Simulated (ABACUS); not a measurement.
## Ge: band-structure run (part 1 of 2)

Ge (P6₃/mmc, 4 atoms in the cell), computed with Kohn-Sham DFT of a periodic cell, r2SCAN, SG15 ONCV 1.2 PBE, no spin polarisation (ABACUS 3.10.1).

The structure derives from a Materials Project entry. It belongs to a series of runs on one base structure; here: bands on the converged density.

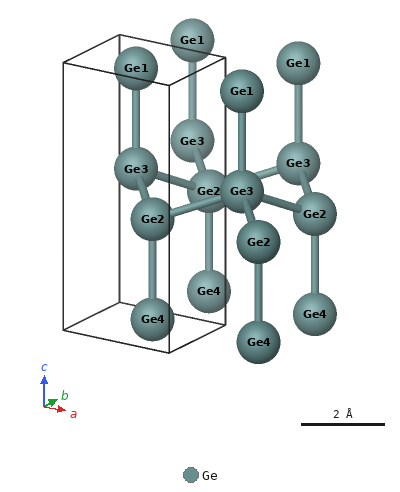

Figure 1. The input geometry (ball-and-stick view of the cell of the calculation, repeated 2 × 2 × 1, seen slightly off an axis; atoms are numbered from 1 in the order of the input). An atom can appear more than once, as a periodic image. Near neighbours in the periodic cell (some may lie outside the picture): Ge has 4 Ge at 2.45 to 2.47 Å.

**Input file**
```
INPUT_PARAMETERS
suffix              Ge
calculation         nscf
basis_type          pw
pseudo_dir          ./
symmetry            -1
dft_functional      MGGA_X_R2SCAN+MGGA_C_R2SCAN
ecutwfc             91.0
pseudo_rcut         7
nspin               1
nbands              40
ks_solver           dav
smearing_method     fd
smearing_sigma      0.00367493
scf_thr             1e-08
scf_nmax            100
mixing_type         broyden
mixing_beta         0.7
mixing_tau          1
init_chg            file
pw_diag_thr         1e-07
out_band            1
kpar                4
```

**File STRU**
```
ATOMIC_SPECIES
Ge 72.6300 Ge_ONCV_PBE-1.2.upf

LATTICE_CONSTANT
1.8897261246

LATTICE_VECTORS
3.9975858431 0.0000000000 0.0000000000
-1.9987929216 3.4620108940 0.0000000000
0.0000000000 0.0000000000 6.5993779500

ATOMIC_POSITIONS
Direct

Ge
0.0
4
0.3333333333 0.6666666667 0.9370987500 1 1 1
0.6666666667 0.3333333333 0.4370987500 1 1 1
0.3333333333 0.6666666667 0.5629012500 1 1 1
0.6666666667 0.3333333333 0.0629012500 1 1 1
```

**File KPT**
```
K_POINTS
12
Line
0.00000000 0.00000000 0.00000000 10 // G
0.50000000 0.00000000 0.00000000 10 // M
0.33333333 0.33333333 0.00000000 10 // K
0.00000000 0.00000000 0.00000000 10 // G
0.00000000 0.00000000 0.50000000 10 // A
0.50000000 0.00000000 0.50000000 10 // L
0.33333333 0.33333333 0.50000000 10 // H
0.00000000 0.00000000 0.50000000 1 // A
0.50000000 0.00000000 0.50000000 10 // L
0.50000000 0.00000000 0.00000000 1 // M
0.33333333 0.33333333 0.00000000 10 // K
0.33333333 0.33333333 0.50000000 1 // H
```

Command:
```bash
OMP_NUM_THREADS=1 mpirun -np 4 abacus > log
```

**What the program printed**
```
ABACUS v3.10.1

               Atomic-orbital Based Ab-initio Computation at UStc

 ------------------------------------------------------------------------------------

 READING GENERAL INFORMATION
                           global_out_dir = OUT.Ge/
                           global_in_card = INPUT
                               pseudo_dir = ./
                              orbital_dir =
                                    DSIZE = 4
                                    GSIZE = 1

 READING UNITCELL INFORMATION
                                    ntype = 1
                  lattice constant (Bohr) = 1.88973
              lattice constant (Angstrom) = 1

 READING ATOM TYPE 1
                               atom label = Ge
                      L=0, number of zeta = 1
                      L=1, number of zeta = 1
                      L=2, number of zeta = 1
             number of atom for this type = 4

                        TOTAL ATOM NUMBER = 4
DIRECT COORDINATES
    atom                   x                   y                   z     mag                  vx                  vy                  vz
taud_Ge1            0.3333333333        0.6666666667        0.9370987500  0.0000        0.0000000000        0.0000000000        0.0000000000
taud_Ge2            0.6666666667        0.3333333333        0.4370987500  0.0000        0.0000000000        0.0000000000        0.0000000000
taud_Ge3            0.3333333333        0.6666666667        0.5629012500  0.0000        0.0000000000        0.0000000000        0.0000000000
taud_Ge4            0.6666666667        0.3333333333        0.0629012500  0.0000        0.0000000000        0.0000000000        0.0000000000

                          Volume (Bohr^3) = 616.348
                             Volume (A^3) = 91.3332

 Lattice vectors: (Cartesian coordinate: in unit of a_0)
             +3.99759                  +0                  +0
             -1.99879            +3.46201                  +0
                   +0                  +0            +6.59938
 Reciprocal vectors: (Cartesian coordinate: in unit of 2 pi/a_0)
            +0.250151           +0.144425                  -0
                   -0           +0.288849                  -0
                   +0                  -0           +0.151529
 The esolver type has been set to : ksdft_pw

                PAO radial cut off (Bohr) = 7

 Read in pseudopotential file is Ge_ONCV_PBE-1.2.upf
                     pseudopotential type = NC
          exchange-correlation functional = PBE
                 nonlocal core correction = 0
                        valence electrons = 14
                                     lmax = 2
                           number of zeta = 0
                     number of projectors = 6
                           L of projector = 0
                           L of projector = 0
                           L of projector = 1
                           L of projector = 1
                           L of projector = 2
                           L of projector = 2
 XC functional updated to : MGGA_X_R2SCAN+MGGA_C_R2SCAN
          exchange-correlation functional = MGGA_X_R2SCAN+MGGA_C_R2SCAN
     initial pseudo atomic orbital number = 0

 SETUP THE ELECTRONS NUMBER
            electron number of element Ge = 14
      total electron number of element Ge = 56
            AUTOSET number of electrons:  = 56
                           occupied bands = 28
                                   NBANDS = 40
                                   NLOCAL = 36

%%%%%%%%%%%%%%%%%%%%%%%%%%%%%%%%%%%%%%%%%%%%%%%%%%%%%%%%%%%%%%%%%%%%%%%%%%%%%%%%%%%%%%%%%%%%%%%%%%%%%%%%%%
 Warning: the number of valence electrons in pseudopotential > 4 for Ge: [Ar] 3d10 4s2 4p2
 Pseudopotentials with additional electrons can yield (more) accurate outcomes, but may be less efficient.
 If you're confident that your chosen pseudopotential is appropriate, you can safely ignore this warning.
%%%%%%%%%%%%%%%%%%%%%%%%%%%%%%%%%%%%%%%%%%%%%%%%%%%%%%%%%%%%%%%%%%%%%%%%%%%%%%%%%%%%%%%%%%%%%%%%%%%%%%%%%%

 SETUP THE PLANE WAVE BASIS
 energy cutoff for charge/potential (unit:Ry) = 364
            fft grid for charge/potential = [ 45, 45, 75 ]
                        fft grid division = [ 1, 1, 1 ]
        big fft grid for charge/potential = [ 45, 45, 75 ]
                                     nbxx = 151875
                                     nrxx = 151875

 SETUP PLANE WAVES FOR CHARGE/POTENTIAL
                    number of plane waves = 72279
                         number of sticks = 1417

 PARALLEL PW FOR CHARGE/POTENTIAL
     PROC   COLUMNS(POT)             PW
        1           1417          72279
 --------------- sum -------------------
        1           1417          72279
                            number of |g| = 3222
                                  max |g| = 32.9164
                                  min |g| = 0

----------- Double Check Mixing Parameters Begin ------------
mixing_type: broyden
mixing_beta: 0.7
mixing_gg0: 1
mixing_gg0_min: 0.1
mixing_ndim: 8
----------- Double Check Mixing Parameters End ------------

 SETUP K-POINTS
                                    nspin = 1
                                   nkstot = 93
K-POINTS DIRECT COORDINATES
 KPOINTS    DIRECT_X    DIRECT_Y    DIRECT_Z  WEIGHT
       1  0.00000000  0.00000000  0.00000000  1.0000
       2  0.05000000  0.00000000  0.00000000  1.0000
       3  0.10000000  0.00000000  0.00000000  1.0000
       4  0.15000000  0.00000000  0.00000000  1.0000
       5  0.20000000  0.00000000  0.00000000  1.0000
       6  0.25000000  0.00000000  0.00000000  1.0000
       7  0.30000000  0.00000000  0.00000000  1.0000
       8  0.35000000  0.00000000  0.00000000  1.0000
       9  0.40000000  0.00000000  0.00000000  1.0000
      10  0.45000000  0.00000000  0.00000000  1.0000
      11  0.50000000  0.00000000  0.00000000  1.0000
      12  0.48333333  0.03333333  0.00000000  1.0000
      13  0.46666667  0.06666667  0.00000000  1.0000
      14  0.45000000  0.10000000  0.00000000  1.0000
      15  0.43333333  0.13333333  0.00000000  1.0000
      16  0.41666666  0.16666666  0.00000000  1.0000
      17  0.40000000  0.20000000  0.00000000  1.0000
      18  0.38333333  0.23333333  0.00000000  1.0000
      19  0.36666666  0.26666666  0.00000000  1.0000
      20  0.35000000  0.30000000  0.00000000  1.0000
      21  0.33333333  0.33333333  0.00000000  1.0000
      22  0.30000000  0.30000000  0.00000000  1.0000
      23  0.26666666  0.26666666  0.00000000  1.0000
      24  0.23333333  0.23333333  0.00000000  1.0000
      25  0.20000000  0.20000000  0.00000000  1.0000
      26  0.16666666  0.16666666  0.00000000  1.0000
      27  0.13333333  0.13333333  0.00000000  1.0000
      28  0.10000000  0.10000000  0.00000000  1.0000
      29  0.06666667  0.06666667  0.00000000  1.0000
      30  0.03333333  0.03333333  0.00000000  1.0000
[... 63 further k points ...]

           k-point number in this process = 24
       minimum distributed K point number = 23

[... K-POINTS CARTESIAN COORDINATES: 24 rows ...]

[... K-POINTS DIRECT COORDINATES: 24 rows ...]

 SETUP PLANE WAVES FOR WAVE FUNCTIONS
     energy cutoff for wavefunc (unit:Ry) = 91
              fft grid for wave functions = [ 45, 45, 75 ]
                    number of plane waves = 10637
                         number of sticks = 397

 PARALLEL PW FOR WAVE FUNCTIONS
     PROC   COLUMNS(POT)             PW
        1            397          10637
 --------------- sum -------------------
        1            397          10637

 SETUP NONLOCAL PSEUDOPOTENTIALS IN PLANE WAVE BASIS
 Ge non-local projectors:
 projector 1 L=0
 projector 2 L=0
 projector 3 L=1
 projector 4 L=1
 projector 5 L=2
 projector 6 L=2
      TOTAL NUMBER OF NONLOCAL PROJECTORS = 72

 Init Non-Local PseudoPotential table :
 Init Non-Local-Pseudopotential done.

                                     npwx = 9121

 -------------------------------------------
 NONSELF-CONSISTENT
 -------------------------------------------
                                 init_chg = file
 try to read charge from file
 Read in the charge density: OUT.Ge//Ge-CHARGE-DENSITY.restart
 try to read kinetic energy density from file
 Read in the kinetic energy density: OUT.Ge//Ge-TAU-DENSITY.restart

 PW ALGORITHM --------------- ION=   1  ELEC=   1--------------------------------

 k(1/93) Iter steps (avg)=19 threshold=1e-07
 k(2/93) Iter steps (avg)=18 threshold=1e-07
 k(3/93) Iter steps (avg)=19 threshold=1e-07
 k(4/93) Iter steps (avg)=16 threshold=1e-07
 k(5/93) Iter steps (avg)=14 threshold=1e-07
 k(6/93) Iter steps (avg)=14 threshold=1e-07
 k(7/93) Iter steps (avg)=16 threshold=1e-07
 k(8/93) Iter steps (avg)=14 threshold=1e-07
 k(9/93) Iter steps (avg)=15 threshold=1e-07
 k(10/93) Iter steps (avg)=16 threshold=1e-07
 k(11/93) Iter steps (avg)=18 threshold=1e-07
 k(12/93) Iter steps (avg)=18 threshold=1e-07
 k(13/93) Iter steps (avg)=16 threshold=1e-07
 k(14/93) Iter steps (avg)=16 threshold=1e-07
 k(15/93) Iter steps (avg)=15 threshold=1e-07
 k(16/93) Iter steps (avg)=15 threshold=1e-07
 k(17/93) Iter steps (avg)=18 threshold=1e-07
 k(18/93) Iter steps (avg)=15 threshold=1e-07
 k(19/93) Iter steps (avg)=15 threshold=1e-07
 k(20/93) Iter steps (avg)=14 threshold=1e-07
 k(21/93) Iter steps (avg)=14 threshold=1e-07
 k(22/93) Iter steps (avg)=15 threshold=1e-07
 k(23/93) Iter steps (avg)=20 threshold=1e-07
 k(24/93) Iter steps (avg)=15 threshold=1e-07
[... levels at 24 k points of this process ...]

 Density error is 0.00000000000
                          Error Threshold = 1.00000000000e-07
----------------------------------------------------------
     Energy           Rydberg                 eV
----------------------------------------------------------
 E_KohnSham     -562.5827176428      -7654.3305562670
 E_KS(sigma->0) -562.5822677740      -7654.3244354887
 E_Harris       -562.5827176428      -7654.3305562670
 E_band         -34.8739847848       -474.4849050381
 E_one_elec     -262.6579086358      -3573.6441822097
 E_Hartree      159.6907680997       2172.7043641523
 E_xc           -66.2701031622       -901.6510100536
 E_Ewald        -393.3445742070      -5351.7274865995
 E_entropy(-TS) -0.0008997375        -0.0122415566
 E_descf        0.0000000000         0.0000000000
 E_exx          0.0000000000         0.0000000000
 E_Fermi        0.7875151735         10.7146936217
----------------------------------------------------------

 charge density convergence is achieved
 final etot is -7654.3305563 eV
 EFERMI = 10.714693622 eV
```
